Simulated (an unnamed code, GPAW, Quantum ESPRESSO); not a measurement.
# The valence band of ZrO2 as photoemission sees it

Wanted: projected DOS of ZrO2, weighted into photoemission and X-ray emission spectra, at several levels of theory.

What experiments report for this system:
- Band energy, valence band maximum below the Fermi level, linear extrapolation of XPS valence band edge: 1.53 eV (XPS valence band; pure t-ZrO2 powder with surface defects; linear extrapolation of XPS edge; defective, non-stoichiometric surface; Fermi level position depends on defects and charge compensation). “Insights Into the Sunlight-Driven Water Oxidation by Ce and Er-Doped ZrO2”, 2018, pmc:6113700.

Calculated with the unnamed code, Quantum ESPRESSO 7.5 and GPAW 26.7.0; DFT, PBE, plane-wave PAW, default files, scalar-relativistic, in the first sound run; inputs show where later runs differ.

## 1. The starting structure

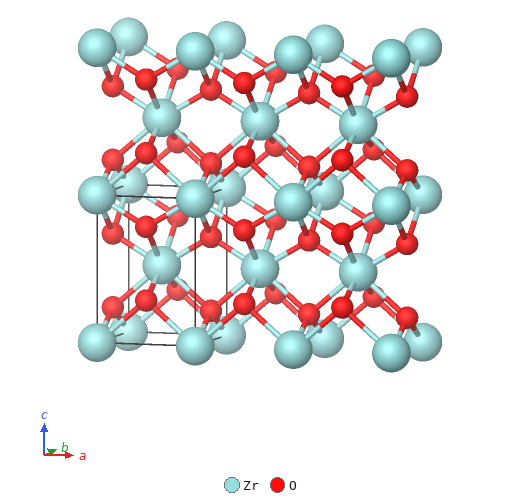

Start, viewed slightly off an axis; zirconium light teal, oxygen red. 3×1×2 cells are drawn. Some periodic images of atoms are drawn too.

Coordinates:

```cif
data_structure
_symmetry_space_group_name_H-M 'P 1'
_symmetry_Int_Tables_number 1
_cell_length_a 3.5961
_cell_length_b 3.5961
_cell_length_c 5.1770
_cell_angle_alpha 90.000
_cell_angle_beta 90.000
_cell_angle_gamma 90.000
_cell_volume 66.95
loop_
_atom_site_label
_atom_site_type_symbol
_atom_site_fract_x
_atom_site_fract_y
_atom_site_fract_z
_atom_site_occupancy
Zr1 Zr 0.50000 0.50000 0.50000 1
Zr2 Zr 0.00000 0.00000 0.00000 1
O3 O 0.50000 0.00000 0.79700 1
O4 O 0.50000 0.00000 0.29700 1
O5 O 0.00000 0.50000 0.70300 1
O6 O 0.00000 0.50000 0.20300 1
```

## 2. Self-consistent run, DOS and bands

First the ground state, then the DOS by atom and shell, which the cross sections turn into spectra. The DOS is taken on a denser mesh than the density.

File input.yaml:

```yaml
crystal:
  lattice:
    - [3.5961, 0.0, 0.0]
    - [0.0, 3.5961, 0.0]
    - [0.0, 0.0, 5.177]
  atoms:
    - { symbol: Zr, position: [0.5, 0.5, 0.5] }
    - { symbol: Zr, position: [0.0, 0.0, 0.0] }
    - { symbol: O, position: [0.5, 0.0, 0.797] }
    - { symbol: O, position: [0.5, 0.0, 0.297] }
    - { symbol: O, position: [0.0, 0.5, 0.703] }
    - { symbol: O, position: [0.0, 0.5, 0.203] }
kpoints:
  mp_grid: { grid: [8, 8, 6] }
  band_path:
    path:
      - [[0.0, 0.0, 0.0], [0.0, 0.5, 0.0], [0.5, 0.5, 0.0], [0.0, 0.0, 0.0], [0.0, 0.0, 0.5], [0.0, 0.5, 0.5], [0.5, 0.5, 0.5], [0.0, 0.0, 0.5]]
      - [[0.0, 0.5, 0.0], [0.0, 0.5, 0.5]]
      - [[0.5, 0.5, 0.0], [0.5, 0.5, 0.5]]
    npoints: 10
scf:
  occupations: { method: fermi_dirac, width: 0.02 }
  n_extra_bands: 16
hamiltonian:
  xc: pbe
  pseudopotentials: { kind: paw }
output:
  forces: true
  stress: true
  dos:
    projected: true
    de: 0.05
    e_range: [-36, 12]
    nscf_kmesh: { grid: [12, 12, 8] }
  fatbands: true
```

Run with:

```sh
dft run input.yaml --threads 4 --pin off --max-ram 12288MiB --backend cpu --events-out ev --progress --plain --runs-dir out
```

Then come: with spin–orbit coupling; with PBEsol; A coarser DOS mesh; the same cell in Quantum ESPRESSO; quantum ESPRESSO: denser mesh; projected DOS and spectra; quantum ESPRESSO: bands; GPAW, plane waves; GPAW with atomic orbitals; the programs side by side. Settings of the main run: cutoff 420 eV, 8×8×6 k-mesh, Fermi-Dirac occupations, smearing width 0.02 eV, photon energies (21.2, 150, 1486.7, 5414.7) eV, gaussian fwhm 0.45 eV, lorentzian fwhm at zero 0.2 eV, lorentzian slope 0.03 eV per eV, sample temperature 300 K, light linear, emission gaussian fwhm 0.3 eV, DOS k mesh 12×12×8, DOS method tetrahedron, paw.

**Question.** What will these runs give for the results at each level?

ZrO2 is an insulator or semiconductor at the base level (gap 4.01 eV), and its valence spectrum changes with photon energy as the shells' cross sections do. At 21.2 eV the valence spectrum has its highest listed peaks within 10.8 eV at 0.9 eV (O 2p) and 4.0 eV (O 2p). At 1486.7 eV the valence spectrum has its highest listed peaks within 13 eV at 1.0 eV (Zr 4d) and 4.1 eV (Zr 4d), and the deeper Zr 4p line at 25.6 eV is higher still (without the spin–orbit splitting that a measurement shows).

```
least gap on the mesh and the path                           : 4.01 eV
strongest listed peak within 13 eV of the zero, at 1486.7 eV : 4.1 eV binding, mostly Zr 4d
strongest listed peak within 13 eV of the zero, at 21.2 eV   : 0.9 eV binding, mostly O 2p
Zr 4d centre of the filled part                              : -5.58 eV (2.2 states an atom)
PBE (12 s on 4 threads)                                      : gap 4.01 eV, highest Al Kα peak within 13 eV at 4.1 eV (Zr 4d)
spin–orbit (64 s on 4 threads)                               : gap 4.01 eV, highest Al Kα peak within 13 eV at 4.1 eV (Zr 4d)
PBEsol (5.4 s on 4 threads)                                  : gap 3.95 eV, highest Al Kα peak within 13 eV at 4.1 eV (Zr 4d)
coarse-dos (2.3 s on 4 threads)                              : gap 4.02 eV on a coarse mesh, an upper bound, highest Al Kα peak within 13 eV at 4.1 eV (Zr 4d)
qe                                                           : gap 4.02 eV, highest Al Kα peak within 13 eV at 4.0 eV (Zr 4d)
```

The shell named is the one with most of the intensity, cross sections included, not always the one with most states there. With spin-orbit coupling on, the gap on the path stays within 0.02 eV. With PBEsol, the gap on the path moves from 4.01 to 3.95 eV. With coarser mesh for the DOS, the gap stays within 0.02 eV. The plane-wave programs agree on the gap on the path to 0.01 eV. No difference from the measured values is worked out, since they weren't matched one to one with these outputs. At 21.2 eV the area is led by O 2p (76 %), at 5414.7 eV by Zr 4p (82 %), a shell that the model's window at 21.2 eV leaves out. These are Kohn–Sham levels; self-energy shifts and satellites are missing. Each run has its own recipe for the spectra (widths, photon energies, in some runs the light), so peak heights and places can differ between runs for that reason too. Semilocal Kohn–Sham gaps are too small as a rule.

Measured cost of this study's runs, whether or not they are used above (ZrO2, 6 atoms), on shared hosts:

| program | run | level | k-mesh | cutoff | dense mesh | hardware | wall time |
| --- | --- | --- | --- | --- | --- | --- | --- |
| unnamed code | SCF, bands and DOS | PBE | 8×8×6 | 420 eV | 12×12×8 | 4 threads of Intel Xeon Platinum 8488C (Sapphire Rapids) | 12 s |
| unnamed code | SCF, bands and DOS | PBE, spin-orbit | 8×8×6 | 420 eV | 12×12×8 | 4 threads of Intel Xeon Platinum 8488C (Sapphire Rapids) | 64 s |
| unnamed code | SCF, bands and DOS | PBEsol | 8×8×6 | 420 eV | 12×12×8 | 4 threads of Intel Xeon Platinum 8488C (Sapphire Rapids) | 5.4 s |
| unnamed code | SCF and DOS | PBE | 8×8×6 | 420 eV | 6×6×4 | 4 threads of Intel Xeon Platinum 8488C (Sapphire Rapids) | 2.3 s |

Each time is that of one step. Some steps read the files of earlier runs, which need not all be listed here.

[Logs are printed without paths, hosts, clocks, repeated set-up lines and the standing remarks that a program may print on its own settings, such as how far it seeks lower states.]

[Hosts, paths, dates, database ids (printed as entryN), source tags and the programs' standing remarks are cut or masked in the printed files.]

[Maps of the electrostatic potential energy from the unnamed code leave out the sawtooth potential of an applied field or a dipole correction, so their vacuum need not be flat; work functions include it.]

[Peak lists hold at most the 14 tallest peaks of each spectrum; further lines can be left out.]
